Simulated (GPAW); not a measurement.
# NdMnAsO: which magnetic order is lowest

Wanted: the moments of NdMnAsO and the energy of each order that was tried.

Main program and level: GPAW 26.7.0; PBE with U = 6 eV on Nd f; plane waves with GPAW's PAW setups, scalar-relativistic.

## (1) The structure

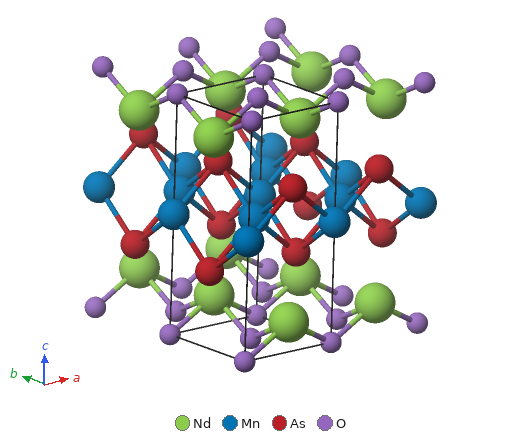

Start, viewed from a free direction; neodymium green, manganese blue, arsenic red, oxygen purple. 2×2×1 cells are drawn. Some periodic images of atoms are drawn too.

The cell comes from a database of computed structures and need not be the stable phase.

## (2) Order 1, typed as ferro ++++

Parallel moments need no larger cell; this start tests for a ferromagnetic state only. A Hubbard term is added for the open shell, at a value in common use.

File order1.py:

```python
import json
import numpy as np
from ase import Atoms
from ase.parallel import paropen, parprint
from gpaw import GPAW

atoms = Atoms(['Nd', 'Nd', 'Mn', 'Mn', 'As', 'As', 'O', 'O'],
    cell=[[4.158591, 0.0, 0.0],
         [0.0, 4.158591, 0.0],
         [0.0, 0.0, 9.159146]],
    scaled_positions=[[0.0, 0.5, 0.876176],
         [0.5, 0.0, 0.123824],
         [0.5, 0.5, 0.5],
         [0.0, 0.0, 0.5],
         [0.0, 0.5, 0.318588],
         [0.5, 0.0, 0.681412],
         [0.5, 0.5, 0.0],
         [0.0, 0.0, 0.0]],
    pbc=True,
    magmoms=[3.0, 3.0, 3.5, 3.5, 0.0, 0.0, 0.0, 0.0])
atoms.calc = GPAW(mode={'name': 'pw', 'ecut': 700},
    xc='PBE',
    kpts={'size': (8, 8, 4), 'gamma': True},
    occupations={'name': 'fermi-dirac', 'width': 0.1},
    convergence={'density': 1e-05, 'energy': 1e-05},
    maxiter=200,
    setups={'Nd': ':f,6.0'},
    txt='order1.txt')
e = atoms.get_potential_energy(force_consistent=True)
res = {'free_energy': e, 'energy_sigma0': atoms.get_potential_energy(), 'fermi_energy': atoms.calc.get_fermi_level()}
res['moments'] = atoms.get_magnetic_moments().tolist()
res['total'] = atoms.get_magnetic_moment()
parprint('site moments (muB):', np.round(res['moments'], 3))
parprint(f"total moment: {res['total']:.3f} muB")
parprint(f'free energy: {e:.6f} eV')
atoms.calc.write('order1.gpw')
with paropen('results.json', 'w') as f:
    json.dump(res, f)
```

Started as:

```console
$ OMP_NUM_THREADS=1 mpirun -n 4 gpaw python order1.py > order1.log
```

Log:

```text
site moments (muB): [ 2.961  2.961  3.649  3.649 -0.041 -0.041 -0.019 -0.019]
total moment: 14.028 muB
free energy: -61.963449 eV

--- order1.txt ---
Input parameters:
  mode=PW(ecut=700),
  convergence={'density': 1e-05, 'energy': 1e-05},
  kpts=MonkhorstPack(size=(8, 8, 4), gamma=True),
  maxiter=200,
  occupations=Occupations(name='fermi-dirac', width=0.1),
  setups={'Nd': ':f,6.0'},
  xc=XC(name='PBE')

Diagonalizing LCAO Hamiltonian
Converting LCAO to pw mode
    .---------.
   /|         |
  / |         |
 *Nd|         |
 |  |         |
 |  |         |
 |  |         |
 |  | Asn     |
 |  |         |
 Mns|         |
 |  |         |
 |  .---------.
 | /         /
 |/   Nd    /
 O---------*

Atoms  # Å, Bohr magnetons
|   | symbol |        x |        y |        z |    initial magnetic moments |
|---|--------|----------|----------|----------|-----------------------------|
| 0 |     Nd | 0.000000 | 2.079296 | 8.025024 | ( 0.0000,  0.0000,  3.0000) |
| 1 |     Nd | 2.079296 | 0.000000 | 1.134122 | ( 0.0000,  0.0000,  3.0000) |
| 2 |     Mn | 2.079296 | 2.079296 | 4.579573 | ( 0.0000,  0.0000,  3.5000) |
| 3 |     Mn | 0.000000 | 0.000000 | 4.579573 | ( 0.0000,  0.0000,  3.5000) |
| 4 |     As | 0.000000 | 2.079296 | 2.917994 | ( 0.0000,  0.0000,  0.0000) |
| 5 |     As | 2.079296 | 0.000000 | 6.241152 | ( 0.0000,  0.0000,  0.0000) |
| 6 |      O | 2.079296 | 2.079296 | 0.000000 | ( 0.0000,  0.0000,  0.0000) |
| 7 |      O | 0.000000 | 0.000000 | 0.000000 | ( 0.0000,  0.0000,  0.0000) |

Unit cell  # Å
| periodic |        x |        y |        z |  lengths |    angles |
|----------|----------|----------|----------|----------|-----------|
|      yes | 4.158591 | 0.000000 | 0.000000 | 4.158591 | 90.000000 |
|      yes | 0.000000 | 4.158591 | 0.000000 | 4.158591 | 90.000000 |
|      yes | 0.000000 | 0.000000 | 9.159146 | 9.159146 | 90.000000 |

Number of symmetries: 8

BZ-sampling:
  Number of BZ points: 256
  Number of IBZ points: 45

  Monkhorst-Pack size: [8, 8, 4]
  Monkhorst-Pack shift: [0.0625, 0.0625, 0.125]

K-points  # in reciprocal-cell coordinates
|     |                                coordinates |     weight |
|-----|--------------------------------------------|------------|
|   0 | (  0.00000000,   0.00000000,   0.00000000) | 0.00390625 |
|   1 | (  0.00000000,   0.00000000,   0.25000000) | 0.00781250 |
|   2 | (  0.00000000,   0.00000000,   0.50000000) | 0.00390625 |
|   3 | (  0.12500000,   0.00000000,   0.00000000) | 0.01562500 |
|   4 | (  0.12500000,   0.00000000,   0.25000000) | 0.03125000 |
|   5 | (  0.12500000,   0.00000000,   0.50000000) | 0.01562500 |
|   6 | (  0.12500000,   0.12500000,   0.00000000) | 0.01562500 |
|   7 | (  0.12500000,   0.12500000,   0.25000000) | 0.03125000 |
|   8 | (  0.12500000,   0.12500000,   0.50000000) | 0.01562500 |
|   9 | (  0.25000000,   0.00000000,   0.00000000) | 0.01562500 |
| ... |                                            |            |
|  44 | (  0.50000000,   0.50000000,   0.50000000) | 0.00390625 |

Plane wave coefficients: 6736
Cutoff: 700.0 eV

Spin-components: 2 (collinear spins)
Bands:           60
Projectors:      48
Spin-degeneracy: 1
Datatype:        complex128

Parallelization:
  kpt:    4
  domain: 1
  band:   1

Density:
  Valence electrons: 80.0
  Components: 2
  Grid points: [27 27 56]
  Charge: 0.0  # |e|

Potential:
  Grid points: [27 27 56]

species:
  Nd:
    name:    Neodymium
    Z:       60.0
    valence: 14
    core:    46
    charge:  0.0  # [|e|]
    Hubbard: {U: 6.0,  # eV
              l: 3,
              scale: True}
    compensation charges:
      type: gauss
      rc: 0.35  # [Å]
      lmax: 2
    cutoffs:
      filter: 1.17  # [Å]
      core: 2.04  # [Å]
    projectors
    | kind |    occ | energy [eV] | rcut [Å] |
    |------|--------|-------------|----------|
    |   5s |  2.000 |     -40.464 |    1.164 |
    |   6s |  2.000 |      -3.502 |    1.164 |
    |   5p |  6.000 |     -22.090 |    1.164 |
    |   6p |  0.000 |      -1.232 |    1.164 |
    |   5d |  0.000 |      -1.918 |    1.164 |
    |   4f |  4.000 |      -1.747 |    1.164 |
    |    d |        |      25.294 |    1.164 |
    |    f |        |      25.464 |    1.164 |

    Using partial waves for Nd as LCAO basis

  Mn:
    name:    Manganese
    Z:       25.0
    valence: 15
    core:    10
    charge:  0.0  # [|e|]
    compensation charges:
      type: gauss
      rc: 0.38  # [Å]
      lmax: 2
    cutoffs:
      filter: 2.14  # [Å]
      core: 0.86  # [Å]
    projectors
    | kind |    occ | energy [eV] | rcut [Å] |
    |------|--------|-------------|----------|
    |   3s |  2.000 |     -85.859 |    1.275 |
    |   4s |  2.000 |      -5.106 |    1.275 |
    |   3p |  6.000 |     -54.597 |    1.281 |
    |   4p |  0.000 |      -1.371 |    1.281 |
    |   3d |  5.000 |      -6.771 |    1.138 |
    |    d |        |      20.441 |    1.138 |

    Using partial waves for Mn as LCAO basis

  As:
    name:    Arsenic
    Z:       33.0
    valence: 5
    core:    28
    charge:  0.0  # [|e|]
    compensation charges:
      type: gauss
      rc: 0.33  # [Å]
      lmax: 2
    cutoffs:
      filter: 1.87  # [Å]
      core: 2.96  # [Å]
    projectors
    | kind |    occ | energy [eV] | rcut [Å] |
    |------|--------|-------------|----------|
    |   4s |  2.000 |     -14.487 |    1.058 |
    |   4p |  3.000 |      -5.196 |    1.058 |
    |    s |        |      12.725 |    1.058 |
    |    p |        |      22.016 |    1.058 |
    |    d |        |       0.000 |    1.058 |

    Using partial waves for As as LCAO basis

  O:
    name:    Oxygen
    Z:       8.0
    valence: 6
    core:    2
    charge:  0.0  # [|e|]
    compensation charges:
      type: gauss
      rc: 0.21  # [Å]
      lmax: 2
    cutoffs:
      filter: 1.17  # [Å]
      core: 0.83  # [Å]
    projectors
    | kind |    occ | energy [eV] | rcut [Å] |
    |------|--------|-------------|----------|
    |   2s |  2.000 |     -23.961 |    0.688 |
    |   2p |  4.000 |      -9.029 |    0.598 |
    |    s |        |       3.251 |    0.688 |
    |    p |        |      18.182 |    0.598 |
    |    d |        |       0.000 |    0.619 |

    Using partial waves for O as LCAO basis

Reference energy: -713877.617001  # eV

eigensolver:
  PPCG
  Converge bands: occupied
  niter=2

density mixing:
  MSR1-Mixer
  Pratt-step length: 0.05
  Maximum mixing coefficient: 0.75
  Old densities: 10
  SVD Regularization: 0.005
  Good broyden scale: 1.0
  Trust region scale: 1.0
  Backstep threshold: 4.0
  History deletion threshold: 6.0
  Fourier metric: weight=20.0, sigma=0.015

occupation numbers:
  Fermi-Dirac:
    width: 0.1000  # eV

poisson solver:
  ecut: 5600.0  # eV

xc functional:
  name: PBE with 2 nearest neighbor stencil

convergence criteria:
- Maximum integral of absolute [dens]ity change: 1e-05 electrons / valence electron
- Maximum [total energy] change in last 3 cyles: 1e-05 eV / valence electron
- Maximum integral of absolute [eigenst]ate change: 4e-08 eV^2 / valence electron
maximum number of iterations: 200

SCF iterations
|iter     |      energy | eigst |  dens |  magmom |
|---------|-------------|-------|-------|---------|
|iter:   1|  -87.346980 | +0.71 |       | +13.0293|
|iter:   2|  -62.946783 | +0.14 | -0.48 | +12.5735|
|iter:   3|  -62.189199 | -0.21 | -0.60 | +12.7032|
|iter:   4| -600.417913 | +2.09 | -0.63 |  +9.9718|
|iter:   5|  -56.805709 | +1.44 | -0.09 | +11.7318|
|iter:   6|  -48.147168 | +0.73 | -0.45 | +11.3027|
|iter:   7|  -51.131815 | +0.29 | -1.21 | +10.9537|
|iter:   8|  -51.726059 | -0.51 | -1.00 | +11.1338|
|iter:   9|  -52.044097 | -0.84 | -1.01 | +11.5783|
|iter:  10|  -55.180691 | -1.22 | -1.23 | +12.2438|
[... 15 iterations left out ...]
|iter:  26|  -61.886338 | -3.89 | -3.44 | +14.0392|
|iter:  27|  -61.886478c| -4.26 | -3.54 | +14.0361|
|iter:  28|  -61.886542c| -4.53 | -3.73 | +14.0343|
|iter:  29|  -61.886570c| -4.82 | -3.81 | +14.0326|
|iter:  30|  -61.886551c| -5.26 | -4.15 | +14.0295|
|iter:  31|  -61.886545c| -5.86 | -4.39 | +14.0283|
|iter:  32|  -61.886545c| -6.39 | -4.96 | +14.0282|
|iter:  33|  -61.886545c| -6.85 | -5.42c| +14.0282|
|iter:  34|  -61.886545c| -7.26 | -5.79c| +14.0282|
|iter:  35|  -61.886544c| -7.70c| -6.00c| +14.0282|

Converged in 35 steps
Energy contributions relative to reference atoms: (reference = -713877.617001)

Energy contributions:
  Kinetic:         -66.212690
  Coulomb:          45.983893
  Zero:              5.205347
  External:          0.000000
  Xc:              -46.786190
  Entropy:          -0.153810
  Spinorbit:         0.000000
  ----------------------------
  Free energy:     -61.963449
  Extrapolated:    -61.886544

dipole moment: (-60.401066, -60.401066, -51.424218)  # |e|*Ang

Total magnetic moment: (0.000000, 0.000000, 14.028150)

Local magnetic moments
|        x |        y |         z |
|----------|----------|-----------|
| 0.000000 | 0.000000 |  2.961372 |  # Nd   0
| 0.000000 | 0.000000 |  2.961372 |  # Nd   1
| 0.000000 | 0.000000 |  3.649356 |  # Mn   2
| 0.000000 | 0.000000 |  3.649356 |  # Mn   3
| 0.000000 | 0.000000 | -0.041379 |  # As   4
| 0.000000 | 0.000000 | -0.041379 |  # As   5
| 0.000000 | 0.000000 | -0.018846 |  # O    6
| 0.000000 | 0.000000 | -0.018846 |  # O    7

Fermi level: 7.711
Eigenvalues  # (at kpt = [0.000, 0.000, 0.000])
| band index |      eig [eV] | occ [0-1] |      eig [eV] | occ [0-1] |
|------------|---------------|-----------|---------------|-----------|
|          0 |       -73.350 |     1.000 |       -69.304 |     1.000 |
|        ... |               |           |               |           |
|         32 |         4.060 |     1.000 |         7.374 |     0.967 |
|         33 |         4.060 |     1.000 |         8.265 |     0.004 |
|         34 |         4.487 |     1.000 |         8.501 |     0.000 |
|         35 |         4.924 |     1.000 |         8.521 |     0.000 |
|         36 |         4.924 |     1.000 |         9.378 |     0.000 |
|         37 |         5.249 |     1.000 |         9.378 |     0.000 |
|         38 |         5.249 |     1.000 |         9.533 |     0.000 |
|         39 |         5.379 |     1.000 |         9.950 |     0.000 |
|         40 |         5.537 |     1.000 |        10.290 |     0.000 |
|         41 |         6.107 |     1.000 |        10.290 |     0.000 |
|         42 |         6.644 |     1.000 |        10.321 |     0.000 |
|         43 |         6.644 |     1.000 |        10.495 |     0.000 |
|         44 |         6.734 |     1.000 |        10.547 |     0.000 |
|         45 |         7.628 |     0.696 |        11.069 |     0.000 |
|         46 |         8.649 |     0.000 |        11.069 |     0.000 |
|        ... |               |           |               |           |
|         59 |        10.791 |     0.000 |        12.303 |     0.000 |

No gap
No difference between direct/indirect transitions
```

It took 10 min on 4 MPI ranks of Arm Neoverse V2, shared host; peak memory 1.9 GiB.

Spin moment in the augmentation sphere by atom:

| atom | spin moment in the augmentation sphere (μB) |
| --- | --- |
| Nd1 | 2.96 |
| Nd2 | 2.96 |
| Mn3 | 3.65 |
| Mn4 | 3.65 |
| As5 | -0.04 |
| As6 | -0.04 |
| O7 | -0.02 |
| O8 | -0.02 |

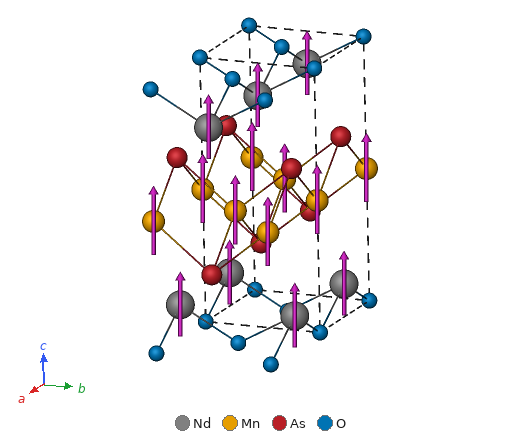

Spin moment in the augmentation sphere as arrows, the longest 3.65 μB. Up and down stand for the sign. Arrows give size and sign along the axis of quantisation, drawn up and down the page. 2×1×1 cells are drawn. Some periodic images of atoms are drawn too.

Read from the output:

* magnetization: 14.03 μB
* final state: ferromagnetic

After 35 cycles the largest moment stands at 3.65 μB.

(Continued in part 2 of 2.)

[Logs and program files are shortened in this print: banners, set-up blocks, solver, clock and traceback lines can be left out without a mark of their own.]

[Logs are printed without paths, hosts, clocks, repeated set-up lines and the standing remarks that a program may print on its own settings, such as how far it seeks lower states.]

[Hosts, paths, dates, database ids (printed as entryN), source tags and the programs' standing remarks are cut or masked in the printed files.]

[Where a cell is said to come from a database of computed structures, the database is the Materials Project.]
